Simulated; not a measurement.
# SnSeS (model structure) sheet: optical absorption, part 2 of 2

Wanted: the polarisability per area and the absorbance of a SnSeS (model structure) sheet. The cell was made here by substitution or stacking, whether or not such a phase is known.

DFT, PBE, plane-wave PAW, default files, scalar-relativistic, independent-particle optical response without local fields.

So far: The starting structure; Relaxation.

### 3. Ground state and bands

First the ground state: is it a metal or has it a gap?

This step: DFT, PBE, plane-wave PAW, default files, scalar-relativistic, ground state.

The input, input.yaml:

```yaml
crystal:
  lattice:
    - [3.7848912485, 3.3e-09, 0.0]
    - [-1.8924456271, 3.2778119701, 0.0]
    - [0.0, 0.0, 29.3538970518]
  atoms:
    - { symbol: Sn, position: [0.0, 0.0, 0.3190947777] }
    - { symbol: Se, position: [0.6666666667, 0.3333333333, 0.3741074809] }
    - { symbol: S, position: [0.3333333333, 0.6666666667, 0.2694232275] }
  periodic: [true, true, false]
kpoints:
  mp_grid: { grid: [7, 7, 1] }
  band_path:
    path:
      - [0.0, 0.0, 0.0]
      - [0.5, 0.0, 0.0]
      - [0.33333333, 0.33333333, 0.0]
      - [0.0, 0.0, 0.0]
    npoints: 20
scf:
  occupations: { method: fermi_dirac, width: 0.05 }
  n_extra_bands: 7
hamiltonian:
  xc: pbe
  pseudopotentials: { kind: paw }
output:
  forces: true
  stress: true
  populations: true
  write_bands: true
  write_density: true
  write_potential: true
  elf: true
  volumetric_format: npy
```

Command:

```
$ dft run input.yaml --threads 4 --pin off --max-ram 8192MiB --backend cpu --events-out ev --progress --plain --runs-dir out
```

Numbers of over 12 decimals in the logs are rounded to 6 here.

What it wrote:

```text
[...]
Crystal: 3 atoms, lattice volume = 364.169 Å³
Basis set: ecut = 420 eV, 7107 PW (Γ), exchange–correlation on 54×54×400 points (8 copies of the dense FFT grid, shifted against one another)
Bands: 25, of which v1, the nominal top of the filled ones, is band 18 counted from 1 (17 counted from 0)
Symmetry: 6 space group operations
[...]
k-points: 8 of 49 (time reversal used)
[...]
SCF iter   1: F=—  HF=-12396.392855 eV  |F-HF|=—  |Δ(HF+E_count)|=         —  Δρ=1.26e-3  dr2=5.13e-2  ethr=1.77e-3  ⟨swp⟩=13.2  Hψ=1536  notcnv=0  defer=4
[...]
SCF iter   8: F=-12396.388000 eV  HF=-12396.388000 eV  |F-HF|=1.52e-8  |Δ(HF+E_count)|=   3.66e-7  Δρ=2.73e-6  dr2=2.02e-8  ethr=2.78e-10  ⟨swp⟩=26.9  Hψ=2126  notcnv=0
SCF 1 converged in 8 iterations: F = -12396.388000 eV  dr2 = 2.02e-8
[...]
NSCF: frozen V_eff on 61 k-points
SCF converged after 8 iterations
Free energy (F): -12396.388000 eV
[...]
Internal energy: -12396.387994 eV  (E = F + TS)
E sigma→0 (E₀):  -12396.387997 eV
Entropy (-TS):   -0.000006 eV (-0.002 meV/atom)
Fermi energy:    -5.717618 eV
[...]
--- Forces (eV/Å), atoms counted from 1 ---
  atom   1  Sn    -0.00000000    -0.00000000    -0.00316078
  atom   2  Se    -0.00000000    -0.00000000    -0.00003617
  atom   3  S      0.00000000     0.00000000     0.00327413
  max |Σ_I F_I| component: 7.72e-5 eV/Å
--- 2D stress c σ (N/m, compression-positive) ---
        0.030161       0.000000       0.000000
       -0.000000       0.030161       0.000000
        0.000000       0.000000       0.000000
  P = ½ c Tr σ = 0.0302 N/m
--- Band table (eV; the first three rows and the last of 8) ---
  k-point 0: bands = [... 14 lower, -7.1400, -7.1400, -6.2444, -6.2444, -4.5849, -2.9675, -1.4459, -1.4459, ... 3 higher]
  k-point 1: bands = [... 14 lower, -7.5271, -7.2837, -7.1653, -6.2829, -3.9890, -2.2567, -1.3842, -1.0203, ... 3 higher]
  k-point 2: bands = [... 14 lower, -8.2979, -8.1686, -7.0282, -6.4617, -4.4935, -1.9270, -0.5475, -0.4107, ... 3 higher]
  k-point 7: bands = [... 14 lower, -9.7711, -9.1088, -7.3180, -6.8893, -4.2146, -0.9689, -0.5199, 0.2877, ... 3 higher]
  the weakly bound empty levels are not read free of the cell's end (no_gap_told)
--- Löwdin populations: 3 sites ---
  site symbol       q [e]
     0     Sn     13.2716
     1     Se     16.2647
     2      S      6.3291
  spilling = 0.003735 (of n_electrons = 36.000000)
```

The job ended after 8.4 s (4 threads of Arm Neoverse V2, shared host; peak memory 0.76 GiB).

This step gave:

```
free energy                  : -12396.3880 eV
Fermi energy                 : -5.718 eV
gap by band count            : 1.064 eV
electrons                    : 36
symmetry operations          : 6
gap on the path              : 0.9669 eV
least direct gap on the path : 1.366 eV
```

There is a gap, 0.97 eV on the path, so no carriers' term is needed.

The electronic bands at the labelled points (eV, zero at the Fermi level; v1 is the highest filled band, c1 the lowest empty one):

| point | v4 | v3 | v2 | v1 | c1 | c2 | c3 | c4 |
| --- | --- | --- | --- | --- | --- | --- | --- | --- |
| Γ | -1.42 | -1.42 | -0.53 | -0.53 | 1.13 | 2.75 | 4.27 | 4.27 |
| M | -2.91 | -2.77 | -1.25 | -0.93 | 0.44 | 3.72 | 5.18 | 5.39 |
| K | -4.06 | -3.77 | -1.45 | -1.31 | 1.49 | 4.95 | 5.06 | 6.19 |
| Γ | -1.42 | -1.42 | -0.53 | -0.53 | 1.13 | 2.75 | 4.27 | 4.27 |

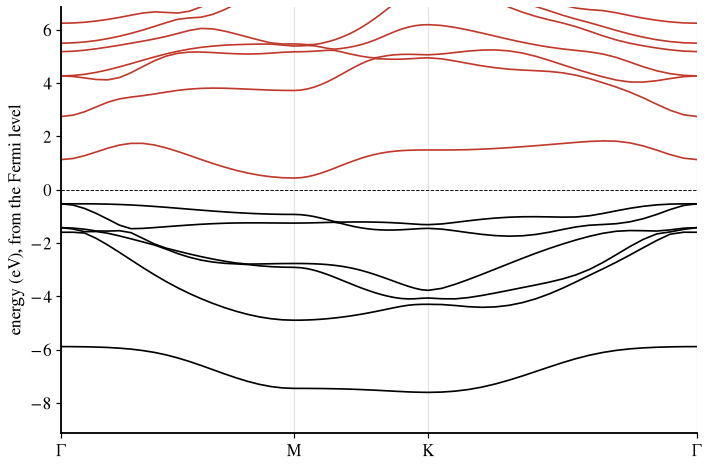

Electronic bands along the path; lines of filled and empty bands in two colours.

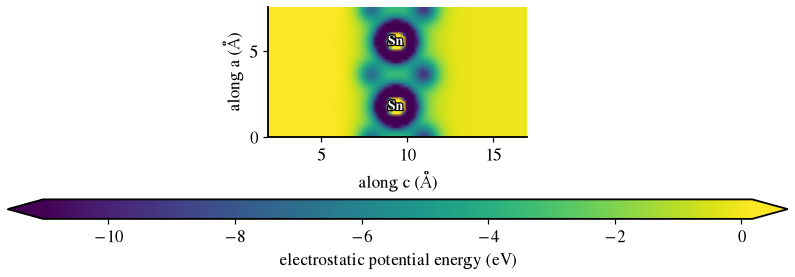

Electrostatic potential energy in the ca plane at fractional y = 0.000, with atoms of Sn within 0.2 Å of it. With pseudopotentials it is smooth inside the atoms' cores, unlike the true potential. The map starts off the cell's origin, so that atoms lie inside it. The far vacuum is left out of the map.

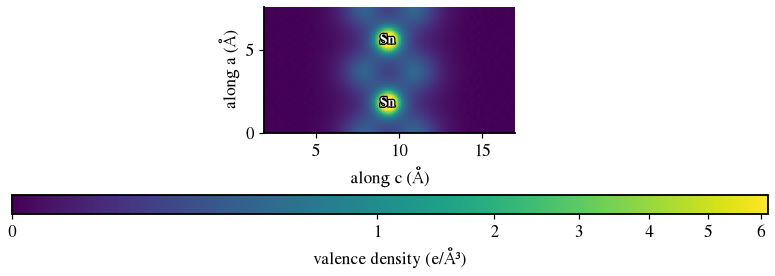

Valence density in the ca plane at fractional y = 0.000, with atoms of Sn within 0.2 Å of it. It is the smooth field of the valence electrons, not physical close to the nuclei. The map starts off the cell's origin, so that atoms lie inside it. The colour scale is stretched toward low values. The far vacuum is left out of the map.

### 4. Spectrum

With the density converged, the vertical transitions are summed over the zone.

This step: DFT, PBE, plane-wave PAW, default files, scalar-relativistic, independent-particle optical response without local fields.

input.yaml, the sections that differ from step 3:

```yaml
kpoints:
  mp_grid: { grid: [7, 7, 1] }
scf:
  occupations: { method: fixed }
output:
  optics:
    e_range: [0, 15]
    de: 0.05
    sigma: 0.1
    nscf_kmesh: { grid: [18, 18, 1] }
    bands: { spectra_wanted_up_to: 15 }
# crystal, hamiltonian: as in step 3
```

What it wrote:

```text
[...]
Crystal: 3 atoms, lattice volume = 364.169 Å³
Basis set: ecut = 420 eV, 7107 PW (Γ)
Bands: 22, of which v1, the nominal top of the filled ones, is band 18 counted from 1 (17 counted from 0)
Symmetry: 6 space group operations
[...]
k-points: 8 of 49 (time reversal used)
[...]
SCF iter   1: F=—  HF=-12396.392945 eV  |F-HF|=—  |Δ(HF+E_count)|=         —  Δρ=1.22e-3  dr2=4.97e-2  ethr=1.77e-3  ⟨swp⟩=8.1  Hψ=920  notcnv=0  defer=16
[...]
SCF iter  13: F=-12396.388000 eV  HF=-12396.388000 eV  |F-HF|=3.82e-11  |Δ(HF+E_count)|=  1.46e-11  Δρ=1.38e-8  dr2=4.51e-12  ethr=1.00e-12  ⟨swp⟩=2.2  Hψ=354  notcnv=0
SCF 1 converged in 13 iterations: F = -12396.388000 eV  dr2 = 4.51e-12
[...]
output.optics: what the bands over the 77 summed would add to eps1, eps2 and the energy-loss function is held between a lower and an upper bound (6 Lanczos steps). eps1, eps2 and their loss function (loss_summed_bands) are given on every row as the summed bands alone make them. Along an axis, on a row where the two bounds hold the loss function to about 1 % of the greater of itself and 0.5 % of |1/eps|, its cell (loss_completed) is given, with the completed eps1 and eps2 that it is formed of (a cell that is left empty reads nan in the table and null in the record). The two bounds hold it so along every axis on all 301 rows up to 15.000 eV. [rest of the remark cut]
SCF converged after 13 iterations
Free energy (F): -12396.388000 eV
[...]
Internal energy: -12396.388000 eV  (E = F + TS)
E sigma→0 (E₀):  -12396.388000 eV
Fermi energy:    -6.244306 eV
[...]
--- Band table (eV; the first three rows and the last of 8) ---
  k-point 0: bands = [... 14 lower, -7.1400, -7.1400, -6.2443, -6.2443, -4.5849, -2.9674, -1.4459, -1.4459]
  k-point 1: bands = [... 14 lower, -7.5271, -7.2836, -7.1653, -6.2828, -3.9890, -2.2566, -1.3840, -1.0203]
  k-point 2: bands = [... 14 lower, -8.2978, -8.1686, -7.0282, -6.4616, -4.4935, -1.9268, -0.5471, -0.4106]
  k-point 7: bands = [... 14 lower, -9.7711, -9.1087, -7.3179, -6.8893, -4.2145, -0.9688, -0.5198, 0.2877]
```

Run time: 86 s. Hardware: 4 threads; peak memory 1.5 GiB; 5.5 min of CPU time.

Numbers from this step:

| Quantity | Value |
| --- | --- |
| static polarisability along x | 4.534 Å |
| onset (0.5 % absorbance, or the direct gap if higher) | 1.414 eV |
| strongest absorbance peak | 4.694 eV |
| peak absorbance | 24.52 % |
| least direct gap on the mesh | 1.365 eV |
| bands summed | 77 |
| spectra valid up to | 21.48 eV |
| program's estimate of the k-sum error in Im epsilon | 0.1 % |
| electrons in the f-sum | 17.31 |

The absorbance of the free sheet, E ∥ x or y has structure finer than the step of the table below, so its rows give means over 0.5 eV, whole bins alone (the curve runs from 0 to 15 eV). Peaks (eV: height): 3.65: 20.9, 4.70: 24.5, 6.40: 17.6, 8.60: 14.2.

The absorbance of the free sheet, E ∥ x or y by photon energy; means over each step:

| photon energy (eV) | absorbance of the free sheet, E ∥ x or y (%) |
| --- | --- |
| 1.0 | 0.00210 |
| 1.5 | 0.753 |
| 2.0 | 2.02 |
| 2.5 | 3.29 |
| 3.0 | 4.64 |
| 3.5 | 15.9 |
| 4.0 | 13.6 |
| 4.5 | 16.8 |
| 5.0 | 16.6 |
| 5.5 | 13.2 |
| 6.0 | 15.0 |
| 6.5 | 15.6 |
| 7.0 | 7.77 |
| 7.5 | 5.52 |
| 8.0 | 6.14 |
| 8.5 | 11.5 |
| 9.0 | 10.3 |
| 9.5 | 7.12 |
| 10.0 | 6.23 |
| 10.5 | 4.71 |
| 11.0 | 5.00 |
| 11.5 | 5.15 |
| 12.0 | 4.52 |
| 12.5 | 4.48 |
| 13.0 | 3.69 |
| 13.5 | 3.54 |
| 14.0 | 2.88 |
| 14.5 | 2.59 |

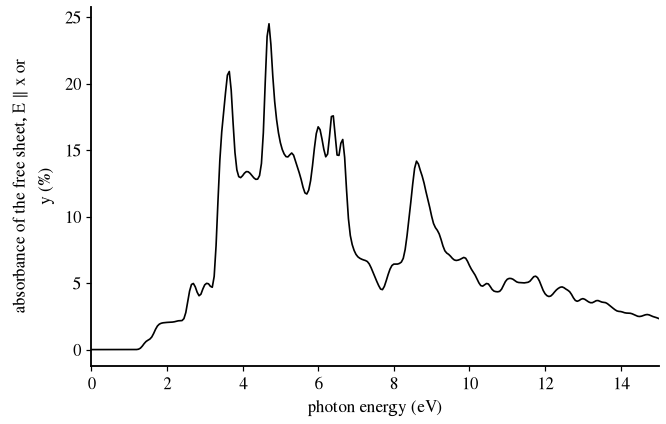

Absorbance of the free sheet, E ∥ x or y, plotted against photon energy.

The Im polarisability per area, E ∥ x or y has structure finer than the step of the table below, so its rows give means over 1 eV, whole bins alone (the curve runs from 0 to 15 eV). Peaks (eV: height): 3.6: 11.6, 4.7: 11.1, 6.0: 5.32, 8.6: 3.04.

Table of Im polarisability per area, E ∥ x or y by photon energy; means over each step:

| photon energy (eV) | Im polarisability per area, E ∥ x or y (Å) |
| --- | --- |
| 1 | 0.102 |
| 2 | 1.47 |
| 3 | 3.62 |
| 4 | 7.16 |
| 5 | 6.69 |
| 6 | 4.53 |
| 7 | 2.35 |
| 8 | 1.39 |
| 9 | 2.08 |
| 10 | 1.02 |
| 11 | 0.736 |
| 12 | 0.652 |
| 13 | 0.485 |
| 14 | 0.343 |

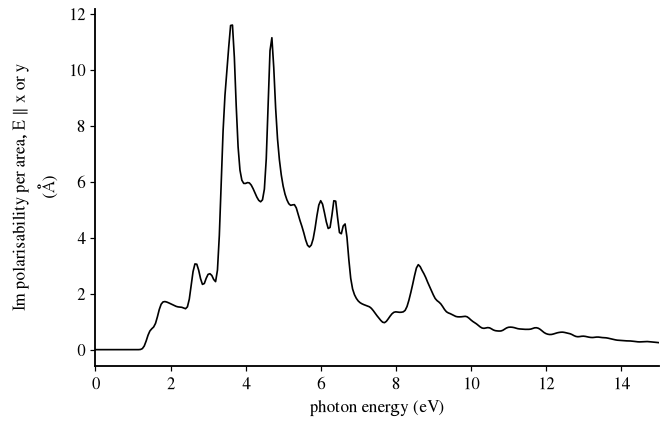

Im polarisability per area, E ∥ x or y, plotted against photon energy.

Table of Re polarisability per area, E ∥ x or y by photon energy:

| photon energy (eV) | Re polarisability per area, E ∥ x or y (Å) |
| --- | --- |
| 0 | 4.53 |
| 2 | 5.40 |
| 4 | 1.96 |
| 6 | -0.871 |
| 8 | -0.774 |
| 10 | -1.53 |
| 12 | -1.04 |
| 14 | -0.790 |

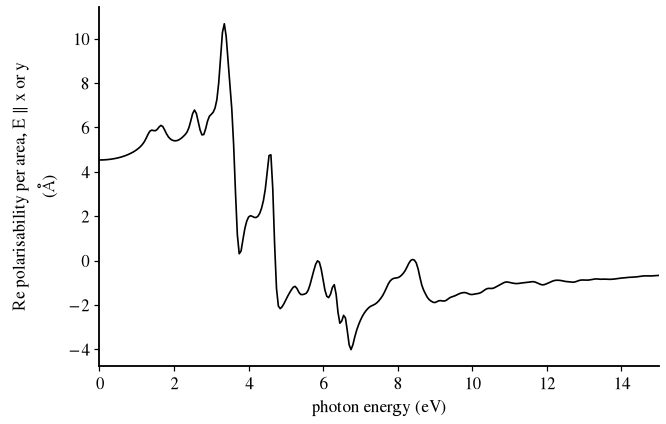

Re polarisability per area, E ∥ x or y, plotted against photon energy.

### 5. Static response with local fields

Perturbation theory gives the static response with local fields and the functional's kernel, and it needs no empty bands.

This step: DFT, PBE, plane-wave PAW, default files, scalar-relativistic, static field response by perturbation theory with local fields.

Changes to input.yaml since step 4:

```diff
@@ -17,8 +17,2 @@
   pseudopotentials: { kind: paw }
-output:
-  optics:
-    e_range: [0, 15]
-    de: 0.05
-    sigma: 0.1
-    nscf_kmesh: { grid: [18, 18, 1] }
-    bands: { spectra_wanted_up_to: 15 }
+dielectric: {}
```

What it wrote:

```text
[...]
Crystal: 3 atoms, lattice volume = 364.169 Å³
Basis set: ecut = 420 eV, 7107 PW (Γ), exchange–correlation on 54×54×400 points (8 copies of the dense FFT grid, shifted against one another)
Bands: 22, of which v1, the nominal top of the filled ones, is band 18 counted from 1 (17 counted from 0)
Symmetry: 6 space group operations
k-points: 16 of 49 (irreducible under 2 space group operations, time reversal used)
[...]
SCF iter   1: F=—  HF=-12396.393401 eV  |F-HF|=—  |Δ(HF+E_count)|=         —  Δρ=1.23e-3  dr2=4.98e-2  ethr=1.77e-3  ⟨swp⟩=8.0  Hψ=1828  notcnv=0  defer=32
[...]
SCF iter  10: F=-12396.388000 eV  HF=-12396.388000 eV  |F-HF|=1.84e-10  |Δ(HF+E_count)|=  9.97e-10  Δρ=6.95e-8  dr2=1.36e-11  ethr=1.00e-12  ⟨swp⟩=17.0  Hψ=2246  notcnv=0
SCF 1 converged in 10 iterations: F = -12396.388000 eV  dr2 = 1.36e-11
[...]
DFPT response loops at Γ: preconditioner auto → none (the input reference at scf.mixing.eps_inf says where Resta's filter doesn't serve); β = 0.50; Broyden in place of MSR1
── the response to a field inside a basis, on 10×10×1 k-points: an SCF that follows is theirs, and a resumed run solves both again ──
Bands: 19, of which v1, the nominal top of the filled ones, is band 18 counted from 1 (17 counted from 0)
k-points: 30 of 100 (irreducible under 2 space group operations, time reversal used)
[...]
Eigensolver: Dense (30 Hₖ)
SCF iter   1: F=—  HF=-12396.384092 eV  |F-HF|=—  |Δ(HF+E_count)|=         —  Δρ=6.75e-5  dr2=1.77e-5  ethr=1.00e-1
[...]
SCF iter   5: F=-12396.384093 eV  HF=-12396.384093 eV  |F-HF|=3.03e-9  |Δ(HF+E_count)|=   2.40e-7  Δρ=3.63e-6  dr2=3.91e-8  ethr=1.02e-9
SCF 1 converged in 5 iterations: F = -12396.384093 eV  dr2 = 3.91e-8
[...]
SCF converged after 10 iterations
Free energy (F): -12396.388000 eV
[...]
Internal energy: -12396.388000 eV  (E = F + TS)
E sigma→0 (E₀):  -12396.388000 eV
Fermi energy:    -6.244373 eV
[...]
--- Band table (eV; the first three rows and the last of 16) ---
  k-point 0: bands = [... 14 lower, -7.1400, -7.1400, -6.2444, -6.2444, -4.5850, -2.9675, -1.4460, -1.4460]
  k-point 1: bands = [... 14 lower, -7.5272, -7.2837, -7.1653, -6.2829, -3.9890, -2.2567, -1.3843, -1.0203]
  k-point 2: bands = [... 14 lower, -8.2979, -8.1686, -7.0282, -6.4616, -4.4936, -1.9270, -0.5476, -0.4107]
  k-point 15: bands = [... 14 lower, -9.1464, -8.3448, -7.2524, -6.7407, -4.3528, -1.2535, -0.7701, -0.2179]
--- Dielectric response (ions clamped): 3 representative field directions + reference, inside a basis on a mesh of 100 k-points (Σ response iterations 18) ---
  ε∞ (high-frequency dielectric tensor):
        2.809995     0.000000     0.000000
        0.000000     2.809995     0.000000
        0.000000     0.000000     1.171328
  α∞ (the layer's polarisability for a field applied outside it; Å, Gaussian; ε∞ is over the cell's 29.354 Å):
        4.227983     0.000000     0.000000
        0.000000     4.227983     0.000000
        0.000000     0.000000     0.400206
  Born effective charges Z* (e; rows j = field, columns β = displacement):
    site 0:
         4.93667    0.00000    0.00000
         0.00000    4.93667   -0.00000
         0.00000   -0.00000    0.32090
    site 1:
        -2.49751   -0.00000   -0.00000
        -0.00000   -2.49751    0.00000
        -0.00000    0.00000   -0.14355
    site 2:
        -2.43916    0.00000   -0.00000
        -0.00000   -2.43916    0.00000
        -0.00000   -0.00000   -0.17735
  Z* charge neutrality: 8.260e-3 e pre-enforcement
  solved inside a basis spanned on kpoints, on 10×10×1 k-points, its susceptibility summed on 14×14×1: ε∞ is read to err by 1.0e-2, Z* by 4.9e-2 e (field_mesh: kpoints solves on kpoints); Z* is corrected for what the basis lacks
```

Elapsed: 46 s, on 4 threads; peak memory 1.2 GiB; 2.9 min of CPU time.

Numbers from this step:

```
static polarisability along x : 4.228 Å
```

Polarisability per area with local fields (Å):

```
4.23 0.00 0.00
0.00 4.23 0.00
0.00 0.00 0.40
```

Diagonal elements. Born, by row:

| atom | Z*xx (e) | Z*yy (e) | Z*zz (e) |
| --- | --- | --- | --- |
| Sn1 | 4.937 | 4.937 | 0.321 |
| Se2 | -2.498 | -2.498 | -0.144 |
| S3 | -2.439 | -2.439 | -0.177 |

The principal values of the polarisability per area with local fields are 0.40, 4.23 and 4.23 Å.

### 6. Results

```yaml
gap_on_the_path: 0.967 eV
least_direct_gap_on_the_path: 1.37 eV
static_polarisability_along_x: 4.53 Å
onset_0p5_absorbance_or_the_direct_gap_if_higher: 1.41 eV
strongest_absorbance_peak: 4.69 eV
peak_absorbance: 24.5 %
static_polarisability_along_x_static_response_with_local_fields: 4.23 Å
```

**Reading.** At this level (PBE, independent particles) the SnSeS sheet has a static in-plane polarisability of 4.53 Å (4.23 Å with local fields) and absorbs 2.1 % of green light at normal incidence. The gap is indirect (0.97 eV), so absorption without phonons can begin only at the direct gap of 1.37 eV. In the base run the highest peak of the absorbance is 24.5 % of normally incident light, at 4.69 eV (E ∥ x, up to 15 eV). With local fields and the functional's kernel the static response is 4.23 against 4.53 for independent particles (-7 %). In the base spectrum excitons and phonon-assisted transitions are missing, and so are local fields; PBE gaps are as a rule too small, which pulls the onset down and the polarisability up. In the base run ε includes the program's bounded estimate of what the bands above those summed add. Spin-orbit coupling is left out although heavy atoms are present. In the base run the cell is 29.4 Å high, and the in-plane polarisability is (ε − 1) times that height over 4π; a run in another cell uses its own height.

[Logs are printed without paths, hosts, clocks, repeated set-up lines and the standing remarks that a program may print on its own settings, such as how far it seeks lower states.]

[Hosts, paths, dates, database ids (printed as entryN), source tags and the programs' standing remarks are cut or masked in the printed files.]
